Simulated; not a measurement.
# Molecular dynamics of SnNH5O

- system: SnNH5O
- method: RKS PBE0-D4/def2-SVP

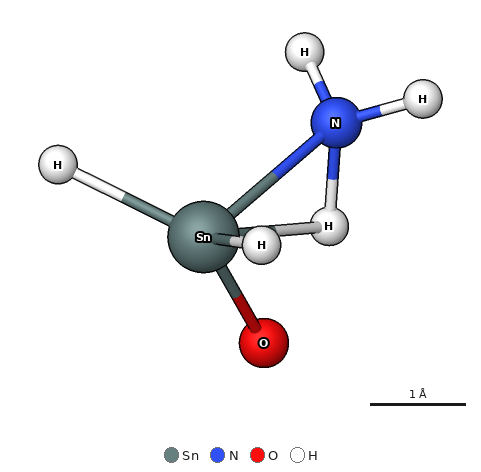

Figure 1. The starting structure (ball-and-stick view, seen at a tilt). Sticks mark near contacts. Bond lengths as drawn: H–N 1.01 to 1.18 Å, H–Sn 1.71 to 2.12 Å, N–Sn 2.20 Å and O–Sn 1.89 Å.

The input
```yaml
crystal:
  periodic: [false, false, false]
  atoms:
    - {symbol: Sn, position_ang: [-1.020316, 0.357878, 0.289409]}
    - {symbol: N, position_ang: [1.024636, -0.342985, -0.091367]}
    - {symbol: O, position_ang: [-0.854309, 0.149223, -1.582370]}
    - {symbol: H, position_ang: [0.442952, -0.237240, -1.118125]}
    - {symbol: H, position_ang: [-0.915844, 1.886350, 1.053686]}
    - {symbol: H, position_ang: [-1.797268, -0.806154, 1.275638]}
    - {symbol: H, position_ang: [1.303833, -1.286162, 0.151092]}
    - {symbol: H, position_ang: [1.816215, 0.278989, 0.022038]}
basis:
  gaussian: {orbitals: def2-SVP}
hamiltonian: {xc: pbe0, dispersion: d4}
md: {n_steps: 40, timestep: 0.5, temperature: 300, ensemble: nvt_langevin, seed: 65, friction: 0.01, initial_velocities: maxwell_boltzmann}
```

Launch command:
```bash
dft run in.yaml --threads 4 --pin off --events-out ev --progress --plain --max-ram 9574MiB
```

The program's output
```
Functional definition: PBE0
  name "PBE0"
  cite "Adamo & Barone, J. Chem. Phys. 110, 6158 (1999) doi:10.1063/1.478522"
  cite "Perdew, Burke & Ernzerhof, Phys. Rev. Lett. 77, 3865 (1996) doi:10.1103/PhysRevLett.77.3865"
  parent pbe
  parameter a = 0.25
  parameter kappa = 0.804
  parameter beta = 0.06672455060314922
  exchange = (1 - a)*pbe_x(kappa = kappa, mu = beta*pi^2/3) + a*exact_x
  correlation = pbe_c(beta = beta)
945 factors; integrals over basis functions are off by at most 3.4e-4 eV
mean field evaluation 1: about -9431.1928 eV, gradient 7.1e1 eV
mean field evaluation 2: about -9320.3170 eV, gradient 1.9e2 eV
mean field evaluation 4: about -9440.7264 eV, gradient 1.8e1 eV
mean field evaluation 8: about -9441.4202 eV, gradient 2.3e-1 eV
mean field evaluation 16: about -9441.4204 eV, gradient 1.6e-5 eV
mean field -9441.42037395 eV, -346.9657991179 hartree, gradient 1.6e-5 eV, S^2 0.000000; 0 other end points of the search recorded, 0 dependent functions left out
the calculation of the forces begins
reference -9441.42040244 eV, -346.9658001652 hartree; 21, 21 occupied and 58, 58 virtual orbitals, 945 factors
md step     0: t =     0.00 fs  T =   262.5 K  F+E_penalty+E_count = -9441.53044652 eV  E_kin = 0.271446 eV  (26 SCF iters)
these checks for a lower state are left out or cut short: starts, cluster_reference, orbital_swaps, neighbouring_geometries, increment
945 factors; integrals over basis functions are off by at most 3.4e-4 eV
mean field -9441.41685208 eV, -346.9656696917 hartree, gradient 1.8e-5 eV, S^2 0.000000; 0 other end points of the search recorded, 0 dependent functions left out
the calculation of the forces begins
reference -9441.41688060 eV, -346.9656707400 hartree; 21, 21 occupied and 58, 58 virtual orbitals, 945 factors
md step     1: t =     0.50 fs  T =   264.7 K  F+E_penalty+E_count = -9441.52692106 eV  E_kin = 0.273707 eV  (32 SCF iters)
[... from here on the SCF iterations and repeated set-up lines of each step are left out, up to the last step ...]
md step     2: t =     1.00 fs  T =   258.1 K  F+E_penalty+E_count = -9441.51998222 eV  E_kin = 0.266881 eV  (32 SCF iters)
md step     3: t =     1.50 fs  T =   256.4 K  F+E_penalty+E_count = -9441.51071262 eV  E_kin = 0.265180 eV  (32 SCF iters)
md step     4: t =     2.00 fs  T =   231.9 K  F+E_penalty+E_count = -9441.50045823 eV  E_kin = 0.239798 eV  (32 SCF iters)
md step     5: t =     2.50 fs  T =   212.4 K  F+E_penalty+E_count = -9441.48968074 eV  E_kin = 0.219603 eV  (31 SCF iters)
md step     6: t =     3.00 fs  T =   201.6 K  F+E_penalty+E_count = -9441.48006569 eV  E_kin = 0.208428 eV  (32 SCF iters)
md step     7: t =     3.50 fs  T =   206.5 K  F+E_penalty+E_count = -9441.47196118 eV  E_kin = 0.213560 eV  (32 SCF iters)
md step     8: t =     4.00 fs  T =   192.2 K  F+E_penalty+E_count = -9441.46371844 eV  E_kin = 0.198729 eV  (32 SCF iters)
md step     9: t =     4.50 fs  T =   184.2 K  F+E_penalty+E_count = -9441.45725475 eV  E_kin = 0.190517 eV  (32 SCF iters)
md step    10: t =     5.00 fs  T =   178.8 K  F+E_penalty+E_count = -9441.45476782 eV  E_kin = 0.184896 eV  (31 SCF iters)
md step    11: t =     5.50 fs  T =   197.5 K  F+E_penalty+E_count = -9441.45830674 eV  E_kin = 0.204203 eV  (32 SCF iters)
md step    12: t =     6.00 fs  T =   216.0 K  F+E_penalty+E_count = -9441.46828065 eV  E_kin = 0.223345 eV  (31 SCF iters)
md step    13: t =     6.50 fs  T =   213.4 K  F+E_penalty+E_count = -9441.48246407 eV  E_kin = 0.220628 eV  (32 SCF iters)
md step    14: t =     7.00 fs  T =   236.4 K  F+E_penalty+E_count = -9441.50068520 eV  E_kin = 0.244415 eV  (32 SCF iters)
md step    15: t =     7.50 fs  T =   250.6 K  F+E_penalty+E_count = -9441.52444522 eV  E_kin = 0.259099 eV  (32 SCF iters)
md step    16: t =     8.00 fs  T =   284.7 K  F+E_penalty+E_count = -9441.55556786 eV  E_kin = 0.294394 eV  (27 SCF iters)
md step    17: t =     8.50 fs  T =   335.9 K  F+E_penalty+E_count = -9441.59668257 eV  E_kin = 0.347361 eV  (30 SCF iters)
md step    18: t =     9.00 fs  T =   367.0 K  F+E_penalty+E_count = -9441.64999318 eV  E_kin = 0.379527 eV  (30 SCF iters)
md step    19: t =     9.50 fs  T =   456.8 K  F+E_penalty+E_count = -9441.71827641 eV  E_kin = 0.472360 eV  (30 SCF iters)
md step    20: t =    10.00 fs  T =   536.9 K  F+E_penalty+E_count = -9441.80240084 eV  E_kin = 0.555159 eV  (30 SCF iters, 3 dispersion substeps)
md step    21: t =    10.50 fs  T =   617.1 K  F+E_penalty+E_count = -9441.89461722 eV  E_kin = 0.638151 eV  (30 SCF iters, 3 dispersion substeps)
md step    22: t =    11.00 fs  T =   654.0 K  F+E_penalty+E_count = -9441.97761383 eV  E_kin = 0.676312 eV  (30 SCF iters, 3 dispersion substeps)
md step    23: t =    11.50 fs  T =   688.8 K  F+E_penalty+E_count = -9442.02515930 eV  E_kin = 0.712263 eV  (30 SCF iters, 3 dispersion substeps)
md step    24: t =    12.00 fs  T =   665.9 K  F+E_penalty+E_count = -9442.00424825 eV  E_kin = 0.688619 eV  (29 SCF iters, 3 dispersion substeps)
md step    25: t =    12.50 fs  T =   561.3 K  F+E_penalty+E_count = -9441.90326408 eV  E_kin = 0.580460 eV  (30 SCF iters, 3 dispersion substeps)
md step    26: t =    13.00 fs  T =   433.6 K  F+E_penalty+E_count = -9441.77393162 eV  E_kin = 0.448336 eV  (30 SCF iters, 3 dispersion substeps)
md step    27: t =    13.50 fs  T =   394.3 K  F+E_penalty+E_count = -9441.71919896 eV  E_kin = 0.407776 eV  (30 SCF iters, 3 dispersion substeps)
md step    28: t =    14.00 fs  T =   471.8 K  F+E_penalty+E_count = -9441.79760810 eV  E_kin = 0.487889 eV  (30 SCF iters, 3 dispersion substeps)
md step    29: t =    14.50 fs  T =   624.5 K  F+E_penalty+E_count = -9441.94420802 eV  E_kin = 0.645823 eV  (30 SCF iters, 3 dispersion substeps)
md step    30: t =    15.00 fs  T =   718.9 K  F+E_penalty+E_count = -9442.04878037 eV  E_kin = 0.743420 eV  (30 SCF iters, 3 dispersion substeps)
md step    31: t =    15.50 fs  T =   740.7 K  F+E_penalty+E_count = -9442.06397532 eV  E_kin = 0.765914 eV  (30 SCF iters, 3 dispersion substeps)
md step    32: t =    16.00 fs  T =   669.7 K  F+E_penalty+E_count = -9442.00152681 eV  E_kin = 0.692549 eV  (30 SCF iters, 3 dispersion substeps)
md step    33: t =    16.50 fs  T =   594.2 K  F+E_penalty+E_count = -9441.89641207 eV  E_kin = 0.614456 eV  (30 SCF iters, 3 dispersion substeps)
md step    34: t =    17.00 fs  T =   492.5 K  F+E_penalty+E_count = -9441.78609588 eV  E_kin = 0.509309 eV  (30 SCF iters, 3 dispersion substeps)
md step    35: t =    17.50 fs  T =   408.0 K  F+E_penalty+E_count = -9441.70293429 eV  E_kin = 0.421887 eV  (27 SCF iters, 3 dispersion substeps)
md step    36: t =    18.00 fs  T =   369.2 K  F+E_penalty+E_count = -9441.66920933 eV  E_kin = 0.381765 eV  (31 SCF iters, 3 dispersion substeps)
md step    37: t =    18.50 fs  T =   404.3 K  F+E_penalty+E_count = -9441.69402439 eV  E_kin = 0.418047 eV  (32 SCF iters, 3 dispersion substeps)
md step    38: t =    19.00 fs  T =   469.6 K  F+E_penalty+E_count = -9441.77129456 eV  E_kin = 0.485591 eV  (31 SCF iters, 3 dispersion substeps)
md step    39: t =    19.50 fs  T =   585.1 K  F+E_penalty+E_count = -9441.88761442 eV  E_kin = 0.605082 eV  (30 SCF iters, 3 dispersion substeps)
these checks for a lower state are left out or cut short: starts, cluster_reference, orbital_swaps, neighbouring_geometries, increment
945 factors; integrals over basis functions are off by at most 1.1e-3 eV
mean field -9441.91170630 eV, -346.9838552489 hartree, gradient 8.2e-6 eV, S^2 0.000000; 0 other end points of the search recorded, 0 dependent functions left out
the calculation of the forces begins
reference -9441.91173631 eV, -346.9838563516 hartree; 21, 21 occupied and 58, 58 virtual orbitals, 945 factors
945 factors; integrals over basis functions are off by at most 1.1e-3 eV
mean field -9441.91170630 eV, -346.9838552489 hartree, gradient 8.2e-6 eV, S^2 0.000000; 1 other end points of the search recorded, 0 dependent functions left out
the calculation of the forces begins
reference -9441.91173631 eV, -346.9838563516 hartree; 21, 21 occupied and 58, 58 virtual orbitals, 945 factors
md step    40: t =    20.00 fs  T =   699.3 K  F+E_penalty+E_count = -9442.02014319 eV  E_kin = 0.723176 eV  (28 SCF iters, 3 dispersion substeps)
```

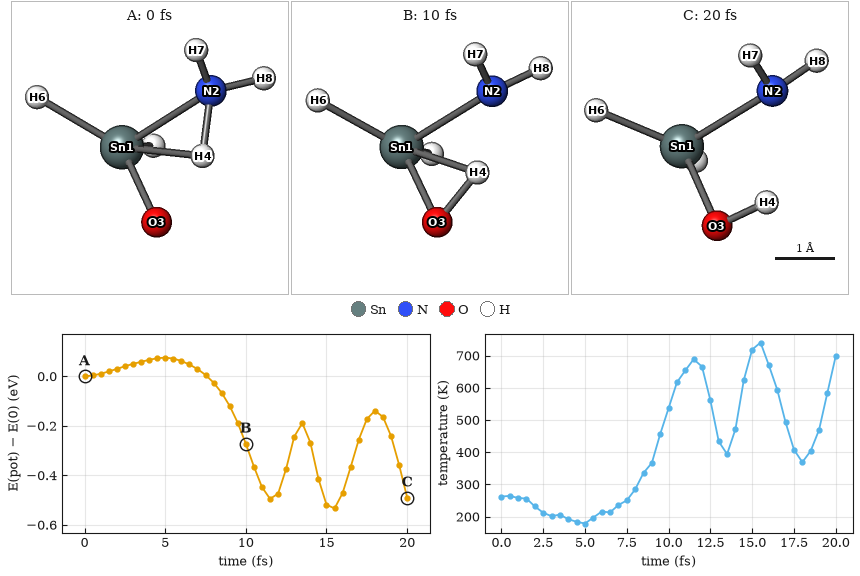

Figure 2. Frames of the molecular dynamics (ball-and-stick, seen at a tilt) above the curves, on which the letters mark them. The trajectory kept here has 41 frames over 20 fs. The temperature starts at 262 K, ranges from 179 to 741 K and averages 562 K over the second half. The potential energy ends 0.490 eV below its first value. After an unweighted best fit of the last frame on the first, the root-mean-square displacement is 0.32 Å, and H4 has moved furthest (0.70 Å).

```
Total energy: -9442.02017320 eV, -346.9878413339 hartree
Atom 0 at    -1.012805     0.367075     0.312376 Å, force     2.764600    -0.831721    -1.986336 eV/Å
Atom 1 at     1.045876    -0.339300    -0.134650 Å, force    -0.493530     0.671499     0.916548 eV/Å
Atom 2 at    -0.870535     0.136804    -1.688283 Å, force     0.743008     0.314687    -0.873597 eV/Å
Atom 3 at     0.145649    -0.009804    -1.887565 Å, force    -2.732482     0.438873     1.460216 eV/Å
Atom 4 at    -1.300735     1.932573     1.024757 Å, force     0.175149    -0.410561    -0.299017 eV/Å
Atom 5 at    -1.852115    -0.950529     0.933166 Å, force    -0.395169    -0.175423     0.258902 eV/Å
Atom 6 at     1.175332    -1.336109     0.037548 Å, force    -0.155116    -0.093483     0.231981 eV/Å
Atom 7 at     1.851543     0.118809     0.285443 Å, force     0.093540     0.086129     0.291302 eV/Å
Dipole moment:     0.121928     0.064766     0.706802 e Å
```

Trajectory as extended XYZ (Å, eV, eV/Å), 12 of the 41 frames kept, from step=0 to step=40
```
8
Properties=species:S:1:pos:R:3:forces:R:3 step=0 time_fs=0.0 energy=-9441.53045 temperature=262.5
Sn   -1.0203    0.3579    0.2894   -0.4026   0.1814   0.6016
N     1.0246   -0.3430   -0.0914   -0.0486   0.0110  -0.0551
O    -0.8543    0.1492   -1.5824    0.1363  -0.0986  -0.6535
H     0.4430   -0.2372   -1.1181   -0.0571   0.0069  -0.1459
H    -0.9158    1.8863    1.0537    0.0284   0.1019   0.0702
H    -1.7973   -0.8062    1.2756   -0.0336  -0.0873   0.0858
H     1.3038   -1.2862    0.1511    0.1123  -0.2906   0.0676
H     1.8162    0.2790    0.0220    0.2649   0.1753   0.0292
8
Properties=species:S:1:pos:R:3:forces:R:3 step=4 time_fs=2.0 energy=-9441.50046 temperature=231.9
Sn   -1.0201    0.3590    0.2922   -0.3336   0.4477   0.2357
N     1.0264   -0.3486   -0.1012    0.0190   0.4215   0.3775
O    -0.8575    0.1480   -1.5910    0.1674  -0.0546  -0.2523
H     0.4150   -0.2344   -1.0952    0.0979   0.0917  -0.7037
H    -0.9326    1.9167    1.0358    0.0097  -0.1594   0.0280
H    -1.7619   -0.8607    1.1997   -0.1790  -0.1944   0.3320
H     1.2986   -1.2876    0.1301    0.1236  -0.7040   0.1607
H     1.8219    0.2615    0.0693    0.0950   0.1515  -0.1778
8
Properties=species:S:1:pos:R:3:forces:R:3 step=7 time_fs=3.5 energy=-9441.47196 temperature=206.5
Sn   -1.0201    0.3600    0.2942   -0.2678   0.4878   0.0769
N     1.0287   -0.3509   -0.1092    0.5481   0.2747   0.8119
O    -0.8597    0.1459   -1.5967    0.2499  -0.0355  -0.0184
H     0.3959   -0.2291   -1.0944    0.1085   0.1519  -0.9510
H    -0.9403    1.9350    1.0257   -0.0087  -0.3194   0.0040
H    -1.7484   -0.9017    1.1490   -0.2099  -0.1645   0.4065
H     1.2966   -1.3036    0.1196   -0.0492  -0.2363   0.0466
H     1.8373    0.2532    0.1002   -0.3709  -0.1587  -0.3764
8
Properties=species:S:1:pos:R:3:forces:R:3 step=11 time_fs=5.5 energy=-9441.45831 temperature=197.5
Sn   -1.0212    0.3622    0.2965   -0.0996   0.1645   0.0171
N     1.0320   -0.3524   -0.1204    0.6957  -0.4465   1.0554
O    -0.8607    0.1414   -1.6023    0.4829  -0.0717   0.1350
H     0.3646   -0.2218   -1.1254   -0.1268   0.2851  -1.0081
H    -0.9539    1.9497    1.0056   -0.0331  -0.3884   0.0209
H    -1.7442   -0.9553    1.1009   -0.1412   0.0713   0.3461
H     1.2931   -1.3305    0.1029   -0.2963   0.5909  -0.1047
H     1.8492    0.2324    0.1274   -0.4816  -0.2051  -0.4617
8
Properties=species:S:1:pos:R:3:forces:R:3 step=15 time_fs=7.5 energy=-9441.52444 temperature=250.6
Sn   -1.0220    0.3650    0.2989    0.2841  -0.5309  -0.0094
N     1.0354   -0.3544   -0.1290    0.1980  -0.2874   0.8041
O    -0.8578    0.1374   -1.6080    0.8881  -0.1609   0.1340
H     0.3229   -0.2042   -1.1963   -0.7999   0.4693  -0.9368
H    -0.9624    1.9447    0.9857   -0.0679  -0.2427   0.0929
H    -1.7455   -1.0053    1.0679   -0.0456   0.3974   0.2039
H     1.2806   -1.3356    0.0701   -0.2487   0.3673   0.0344
H     1.8522    0.2050    0.1451   -0.2082  -0.0122  -0.3231
8
Properties=species:S:1:pos:R:3:forces:R:3 step=18 time_fs=9.0 energy=-9441.64999 temperature=367.0
Sn   -1.0223    0.3667    0.3006    0.7604  -0.9891   0.0512
N     1.0387   -0.3559   -0.1341   -0.2814   0.1533   0.6555
O    -0.8526    0.1346   -1.6123    1.1782  -0.2072  -0.0162
H     0.2712   -0.1786   -1.2690   -1.4818   0.5649  -1.0151
H    -0.9752    1.9410    0.9759   -0.1028  -0.1459   0.1062
H    -1.7416   -1.0334    1.0468   -0.0352   0.5629   0.1209
H     1.2692   -1.3318    0.0444   -0.1452  -0.1312   0.1945
H     1.8539    0.1836    0.1487    0.1077   0.1923  -0.0972
8
Properties=species:S:1:pos:R:3:forces:R:3 step=22 time_fs=11.0 energy=-9441.97761 temperature=654.0
Sn   -1.0227    0.3683    0.3030    1.6186  -1.4334   0.2239
N     1.0422   -0.3573   -0.1394   -0.7430   0.4280   0.7388
O    -0.8433    0.1317   -1.6185    0.0288   0.1535  -0.7143
H     0.1504   -0.1258   -1.3977   -0.9962   0.2767  -0.8820
H    -1.0066    1.9392    0.9704   -0.1571  -0.0831   0.0468
H    -1.7323   -1.0543    1.0241   -0.1066   0.6550   0.0321
H     1.2477   -1.3364    0.0180   -0.0854  -0.3373   0.3168
H     1.8546    0.1613    0.1542    0.4409   0.3406   0.2379
8
Properties=species:S:1:pos:R:3:forces:R:3 step=25 time_fs=12.5 energy=-9441.90326 temperature=561.3
Sn   -1.0229    0.3694    0.3048    2.2705  -1.5365   0.0673
N     1.0428   -0.3561   -0.1418   -0.6834   0.2935   0.8950
O    -0.8359    0.1288   -1.6248   -5.4737   1.5034  -1.6207
H     0.0459   -0.0773   -1.5068    4.1293  -0.9995   0.0259
H    -1.0333    1.9377    0.9742   -0.1843  -0.0703  -0.0214
H    -1.7263   -1.0508    1.0023   -0.2322   0.5426   0.0500
H     1.2244   -1.3500    0.0093   -0.1163   0.0965   0.2901
H     1.8605    0.1524    0.1653    0.2901   0.1703   0.3138
8
Properties=species:S:1:pos:R:3:forces:R:3 step=29 time_fs=14.5 energy=-9441.94421 temperature=624.5
Sn   -1.0221    0.3697    0.3068    2.8579  -1.3317  -0.7245
N     1.0428   -0.3543   -0.1434   -0.1584   0.4639   1.0688
O    -0.8372    0.1263   -1.6368   -5.7314   1.4327  -1.0996
H     0.0562   -0.0503   -1.6523    3.9381  -0.7794   0.2046
H    -1.0818    1.9346    0.9883   -0.1469  -0.0937  -0.0868
H    -1.7338   -1.0197    0.9742   -0.4252   0.1635   0.2011
H     1.1980   -1.3603    0.0043   -0.0865   0.3981   0.2705
H     1.8736    0.1477    0.1901   -0.2476  -0.2534   0.1659
8
Properties=species:S:1:pos:R:3:forces:R:3 step=33 time_fs=16.5 energy=-9441.89641 temperature=594.2
Sn   -1.0194    0.3692    0.3089    3.0643  -0.9365  -1.5584
N     1.0445   -0.3506   -0.1427   -0.0981   0.8177   0.9506
O    -0.8518    0.1288   -1.6522    0.9982   0.1810  -1.4550
H     0.1934   -0.0516   -1.7871   -3.0878   0.5637   1.3580
H    -1.1541    1.9346    1.0002   -0.0372  -0.1775  -0.1288
H    -1.7592   -0.9832    0.9475   -0.5652  -0.2382   0.3803
H     1.1852   -1.3514    0.0066   -0.0310   0.0719   0.3026
H     1.8716    0.1419    0.2176   -0.2431  -0.2821   0.1507
8
Properties=species:S:1:pos:R:3:forces:R:3 step=36 time_fs=18.0 energy=-9441.66921 temperature=369.2
Sn   -1.0168    0.3683    0.3107    3.0429  -0.7321  -1.9184
N     1.0460   -0.3470   -0.1406   -0.4229   0.8360   0.7967
O    -0.8614    0.1317   -1.6663    2.0790   0.0543  -1.5179
H     0.2352   -0.0440   -1.8545   -4.2126   0.7132   1.8325
H    -1.2185    1.9353    1.0116    0.0617  -0.2887  -0.1944
H    -1.7919   -0.9621    0.9343   -0.5828  -0.3741   0.4179
H     1.1817   -1.3429    0.0143   -0.0499  -0.1633   0.3038
H     1.8598    0.1322    0.2412    0.0846  -0.0453   0.2798
8
Properties=species:S:1:pos:R:3:forces:R:3 step=40 time_fs=20.0 energy=-9442.02014 temperature=699.3
Sn   -1.0128    0.3671    0.3124    2.7646  -0.8317  -1.9863
N     1.0459   -0.3393   -0.1346   -0.4935   0.6715   0.9165
O    -0.8705    0.1368   -1.6883    0.7430   0.3147  -0.8736
H     0.1456   -0.0098   -1.8876   -2.7325   0.4389   1.4602
H    -1.3007    1.9326    1.0248    0.1751  -0.4106  -0.2990
H    -1.8521   -0.9505    0.9332   -0.3952  -0.1754   0.2589
H     1.1753   -1.3361    0.0375   -0.1551  -0.0935   0.2320
H     1.8515    0.1188    0.2854    0.0935   0.0861   0.2913
```

Results in brief

```csv
quantity,value
outcome,finished
mean temperature over the second half,562 K
trajectory,"40 steps, 20 fs"
ensemble,nvt_langevin
temperature in the input,300 K
time step,0.5 fs
potential energy (last step),−9442.0202 eV
mean-field energy (last step),−9441.9117 eV
dispersion energy (last step),−0.1084 eV
SCF solution under orbital rotations (last step),stable
largest force (length of the vector) (last step),3.504 eV/Å
dipole moment (last step),3.46 D
hardware,"4 threads of Intel Xeon @ 2.50GHz, 180 GiB of memory available, shared host"
wall time,92 s (CPU time 5.1 min)
peak memory,0.4 GiB
```

Notes

So short a trajectory is not equilibrated. The logged temperature at the start can lie below the typed one, since it is counted over all degrees of freedom. The mean temperature stays far from the 300 K of the thermostat over the second half: the run isn't equilibrated.
